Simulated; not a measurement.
# Run report: MoN$_{2}$, single-point calculation

System: MoN$_{2}$ (C2/m, 6 atoms in the cell).
Method: DFT PBE, scalar-relativistic, plane waves, PAW, no spin polarisation.

The structure derives from a Materials Project entry.

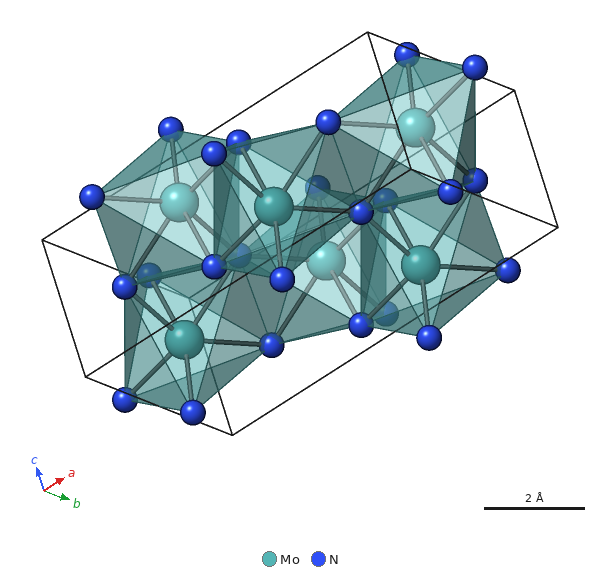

Figure 1. The input geometry (polyhedral view of the cell 2 times as large as that of the calculation, set on its symmetry axes, seen at an oblique angle; polyhedra are completed across the faces of the cell). An atom can appear more than once, as a periodic image.

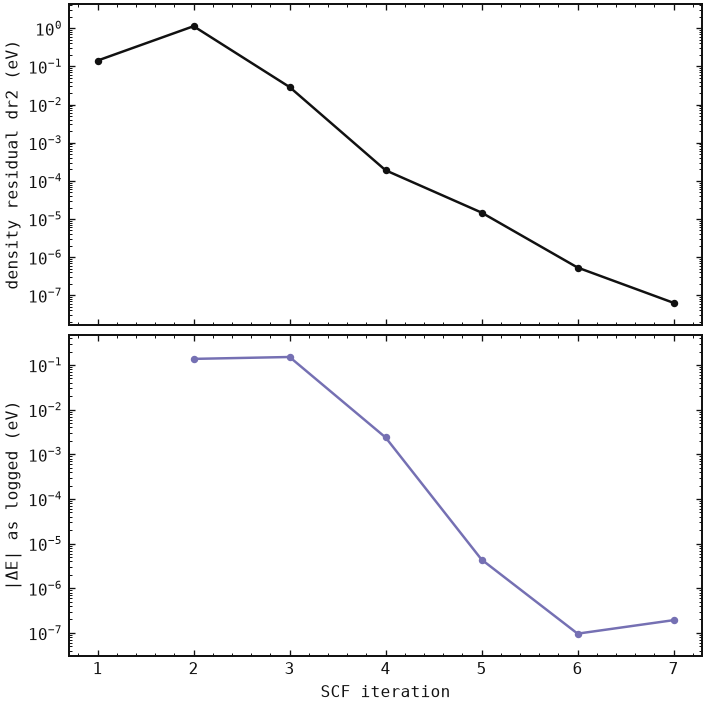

Figure 2. Convergence of the self-consistent field: density residual dr2 and size of the energy change against the SCF iteration. The residual comes down, with one marked jump up, by a factor of about 8, at step 2.

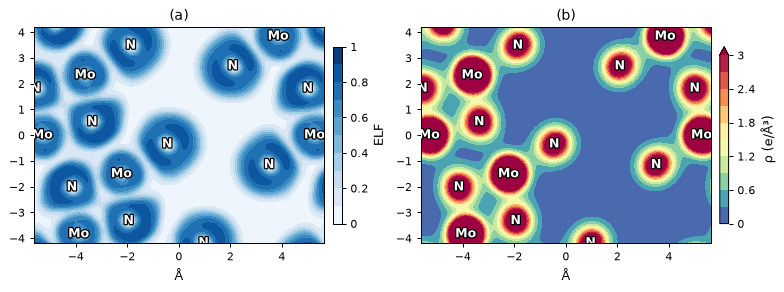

Figure 3. (a) ELF; (b) valence pseudo-density on the (010) plane of the conventional cell. The section cuts through Mo and N sites. Mo–N (1.84 Å): ρ at the midpoint is about 1.4 e/Å³; the ELF peaks at about 0.80 in the valence shell of N, 0.6 Å from its nucleus, and drops to about 0.35 between the two atoms. Mo–N (2.11 Å): ρ at the midpoint is about 0.74 e/Å³; the ELF is about 0.30 at the midpoint; a polar contact without a shared pair, in a metal. Away from the nuclei the density in this plane falls to 0.02 e/Å³ at its lowest. The strong features right at Mo lie inside the PAW spheres (semicore, d or f shells) and say nothing about bonding. The fields are those of the smooth PAW valence density.

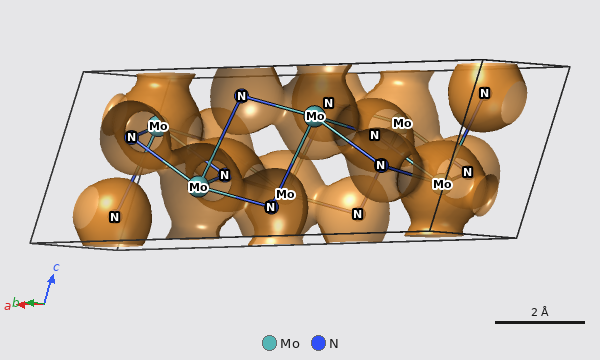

Figure 4. Isosurface of the valence charge density (pseudo) at 0.6 e/Å³ (orange), seen at an oblique angle. Sticks mark near contacts. The outline is the cell set on symmetry axes. At this value the density is joined into sheets; it holds about 80 % of the electrons treated as valence (semicore included). On the grid the lowest density along these lines, outside the cores, is 1.3 e/Å³ (Mo–N, 1.84 Å), 1 e/Å³ (Mo–N, 1.96 Å) and 0.73 e/Å³ (Mo–N, 2.11 Å).

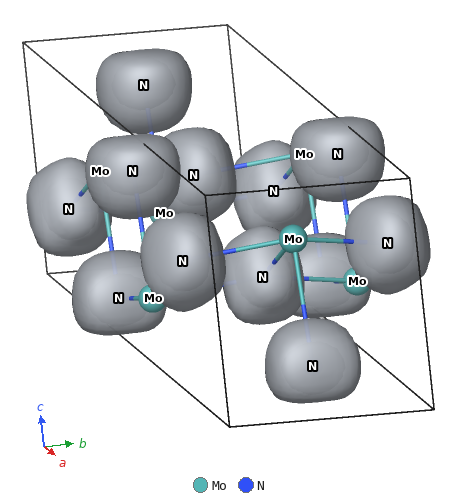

Figure 5. Isosurface of the electron localisation function at 0.75 (grey), seen slightly off an axis. Core shells and regions of very low density are left out. Sticks mark near contacts. The outline is the cell set on symmetry axes. Values along the shortest contacts: Mo–N (1.84 Å): the ELF peaks at about 0.80 in the valence shell of N, 0.6 Å from its nucleus, and drops to about 0.35 between the two atoms. Mo–N (1.96 Å): the ELF peaks at about 0.80 in the valence shell of N, 0.6 Å from its nucleus, and drops to about 0.30 between the two atoms.

The input that produced these results follows, with the program's output.

### Input
```yaml
crystal:
  lattice:
    - [5.2849531705, -1.8808270672, 0.1030616668]
    - [5.2849531705, 1.8808270672, 0.1030616668]
    - [-1.4877790989, 0.0, 3.8094960941]
  atoms:
    - { symbol: Mo, position: [0.3808583688, 0.3808583688, 0.6962434471] }
    - { symbol: Mo, position: [0.6191416312, 0.6191416312, 0.3037565529] }
    - { symbol: "N", position: [0.1732605254, 0.1732605254, 0.3954161543] }
    - { symbol: "N", position: [0.8267394746, 0.8267394746, 0.6045838457] }
    - { symbol: "N", position: [0.4184358594, 0.4184358594, 0.170230831] }
    - { symbol: "N", position: [0.5815641406, 0.5815641406, 0.829769169] }
basis:
  ecutwfc: 420
kpoints:
  mp_grid: { grid: [10, 10, 10] }
hamiltonian:
  xc: pbe
scf:
  occupations: { method: gaussian, width: 0.15 }
output:
  forces: true
  stress: true
  eigenvalues: true
  write_density: true
  write_potential: true
  elf: true
  volumetric_format: npy
```

Command:
```bash
dft run input.yaml --threads 2 --pin off --max-ram 5120MiB --backend cpu --events-out ev --progress --plain --runs-dir out
```

### Log
```
Engine: dft, x86_64-unknown-linux-gnu
Pseudopotentials: kind: paw
Pseudopotential: Mo, paw, valence charge 14, recommended cutoff 420 eV (normal), Mo.paw
Pseudopotential: N, paw, valence charge 5, recommended cutoff 420 eV (normal), N.paw
Functional definition: PBE
  parameter kappa = 0.804
  parameter beta = 0.06672455060314922
  exchange = pbe_x(kappa = kappa, mu = beta*pi^2/3)
  correlation = pbe_c(beta = beta)
Crystal: 6 atoms, lattice volume = 76.310 Å³
Basis set: ecut = 420 eV, 1493 PW (Γ), exchange–correlation on 80×80×60 points (8 copies of the dense FFT grid, shifted against one another)
Bands: 30, of which v1, the nominal top of the filled ones, is band 24 counted from 1 (23 counted from 0)
Symmetry: 4 space group operations
Space group: C2/m (ITA 12), of the structure as read, at distance tolerance 4.2e-5 Å
k-points: 282 of 1000
Non-local potential: Mo, projectors of the file, l = 0: 3, l = 1: 2, l = 2: 2, l = 3: 1
Non-local potential: N, projectors of the file, l = 0: 2, l = 1: 2, l = 2: 1
PAW form: soft (Blöchl's): semilocal exchange-correlation on the pseudo side does not see the compensation charge
PAW one-centre angular grid: Mo, 590 points (default); XC on 64 Gauss nodes
PAW one-centre angular grid: N, 110 points (default); XC on 64 Gauss nodes
Initial density: superposition of atomic densities (neutral atoms: chi_scale 0, normalization atom), corrected by the library's trained network
Initial wavefunctions: pseudopotential atomic-orbital guess
Functional: x = pbe(κ = 0.804, μ = 0.2195149727645171), c = pbe(β = 0.06672455060314922)
SCF iter   1: F=—  HF=-11447.596053 eV  |F-HF|=—  |Δ(HF+E_count)|=         —  Δρ=1.36e-2  dr2=1.42e-1  ethr=1.77e-3  ⟨swp⟩=5.5  Hψ=33954  notcnv=0
preconditioner: auto → LDOS  [metal: Δε(μ)=0.020 eV  Ē_g=8.315 eV  σ=0.150 eV  W_gap=0.08  n_scr=18 (ndim 8)  ℏωp=24.0 eV  f_vac=0.067  D(μ)=0.73/eV (n_scr^D=2)  β→1.0]
SCF iter   2: F=—  HF=-11447.732806 eV  |F-HF|=—  |Δ(HF+E_count)|=   1.37e-1  Δρ=3.33e-2  dr2=1.13e0  ethr=2.97e-4  ⟨swp⟩=2.0  Hψ=18039  notcnv=0  defer=399  recentre
SCF iter   3: F=—  HF=-11447.582222 eV  |F-HF|=—  |Δ(HF+E_count)|=   1.51e-1  Δρ=6.24e-3  dr2=2.87e-2  ethr=2.97e-4  ⟨swp⟩=2.3  Hψ=14611  notcnv=0  defer=399
SCF iter   4: F=—  HF=-11447.579846 eV  |F-HF|=—  |Δ(HF+E_count)|=   2.38e-3  Δρ=5.17e-4  dr2=1.89e-4  ethr=5.98e-5  ⟨swp⟩=1.6  Hψ=10924  notcnv=0  defer=261
SCF iter   5: F=—  HF=-11447.579841 eV  |F-HF|=—  |Δ(HF+E_count)|=   4.38e-6  Δρ=1.56e-4  dr2=1.47e-5  ethr=3.95e-7  ⟨swp⟩=2.1  Hψ=13083  notcnv=0  defer=260
SCF iter   6: F=—  HF=-11447.579841 eV  |F-HF|=—  |Δ(HF+E_count)|=   9.62e-8  Δρ=2.97e-5  dr2=5.33e-7  ethr=3.07e-8  ⟨swp⟩=2.3  Hψ=12397  notcnv=0  defer=6
SCF iter   7: F=-11447.579841 eV  HF=-11447.579841 eV  |F-HF|=3.83e-8  |Δ(HF+E_count)|=   1.93e-7  Δρ=8.12e-6  dr2=6.34e-8  ethr=2.08e-10  ⟨swp⟩=13.3  Hψ=63937  notcnv=0
SCF 1 converged in 7 iterations: F = -11447.579841 eV  dr2 = 6.34e-8
  greatest PAW one-centre occupation: 0.998 electrons in one spin orbital (limit 2), on the Mo atom at site 1 (counted from 0), in its partial waves of l = 0
SCF converged after 7 iterations
Free energy (F): -11447.579841 eV
Harris-Foulkes:  -11447.579841 eV  (|F-HF|=3.83e-8)
Internal energy: -11447.570342 eV  (E = F + TS)
E sigma→0 (E₀):  -11447.575092 eV
Entropy (-TS):   -0.009500 eV (-1.583 meV/atom)
Fermi energy:    10.193651 eV
--- Per-component energies (eV) ---
  E_band       = -377.419982
  E_kinetic    = 1392.194928
  E_local      = -3561.980640  (includes V_loc(G=0)·N_el)
  E_nonlocal   = 464.137875
  E_hartree    = 1222.522786
  E_xc         = -602.879586
  E_vxc        = -757.320995  (∫ρ·V_xc dr)
  E_paw        = -6907.824257  (= ΣΔE_a)
  E_vpaw       = -359.500324  (= ΣTr[D̂ρ^β])
  E_aug_tail   = 0.000458  (compensation charges beyond the density's cutoff)
  E_ewald      = -3453.741905
  E_smearing   = -0.009500  (= −TS)
  E_closure    = 0.000000  (closes the sum)
  Σ components = -11447.579841   (vs F -11447.579841, Δ=0.00e0)
--- Forces (eV/Å), atoms counted from 1 ---
  atom   1  Mo     0.00081022     0.00000000    -0.00036466
  atom   2  Mo    -0.00081022     0.00000000     0.00036466
  atom   3  N     -0.00188240     0.00000000     0.00201696
  atom   4  N      0.00188240     0.00000000    -0.00201696
  atom   5  N     -0.00146350     0.00000000     0.00045839
  atom   6  N      0.00146350     0.00000000    -0.00045839
  max |Σ_I F_I| component: 0.00e0 eV/Å
--- Stress (GPa, compression-positive) ---
       -0.016786       0.000000       0.017664
        0.000000       0.025292       0.000000
        0.017661       0.000000       0.025529
  P = ⅓ Tr σ = 0.0113 GPa (0.113 kbar)
--- Band table (eV; the first three rows and the last of 282) ---
  k-point 0: bands = ["-51.6729", "-51.6142", "-26.1610", "-25.7555", "-25.7210", "-25.6935", "-25.6699", "-25.5819", "-4.9216", "-3.6244", "-3.3554", "-2.9915", "4.2454", "5.0460", "5.5861", "6.1451", "6.8270", "7.1743", "7.6876", "8.3959", "8.7289", "9.2059", "9.2696", "9.6915", "9.8106", "11.7464", "12.3957", "13.0822", "14.1930", "14.2230"]
  k-point 1: bands = ["-51.6716", "-51.6154", "-26.1531", "-25.7638", "-25.7188", "-25.6996", "-25.6635", "-25.5891", "-4.8625", "-3.5775", "-3.3398", "-2.9890", "4.2680", "4.9880", "5.4294", "6.0204", "6.8989", "7.1828", "7.7223", "8.1163", "8.7402", "9.0402", "9.2086", "9.8135", "9.9332", "11.8925", "12.0565", "12.9940", "14.0676", "14.3454"]
  k-point 2: bands = ["-51.6679", "-51.6189", "-26.1314", "-25.7811", "-25.7186", "-25.7097", "-25.6526", "-25.6077", "-4.7042", "-3.4573", "-3.2947", "-2.9771", "4.2944", "4.8546", "5.1231", "5.8578", "6.9088", "7.0327", "7.4648", "7.7269", "8.7371", "8.9922", "9.0487", "9.7675", "10.4477", "11.4917", "12.2664", "12.9233", "13.8944", "14.5087"]
  k-point 281: bands = ["-51.6686", "-51.6175", "-26.1771", "-25.8319", "-25.6963", "-25.6672", "-25.6641", "-25.5920", "-4.3172", "-3.2471", "-3.0717", "-2.8453", "4.3540", "4.5090", "5.1248", "5.1267", "5.4303", "6.3977", "6.9904", "7.4207", "8.4911", "9.0880", "9.5203", "9.5322", "11.1061", "11.1494", "12.9639", "13.3774", "14.1220", "14.4641"]
```

### Summary

- outcome: converged
- space group (tolerance 0.01 Å): C2/m (12)
- electrons treated: 48
- free energy: −11447.5798 eV
- Fermi energy: 10.194 eV
- gap on the k-point mesh: none (metallic)
- pressure: 0.01 GPa
- largest force (length of the vector): 0.003 eV/Å
- hardware: 2 threads of Intel Xeon @ 2.50GHz (Skylake/Cascade Lake), 189 GiB of memory available, shared host
- wall time: 45 s (CPU time 85 s)
- peak memory: 0.71 GiB
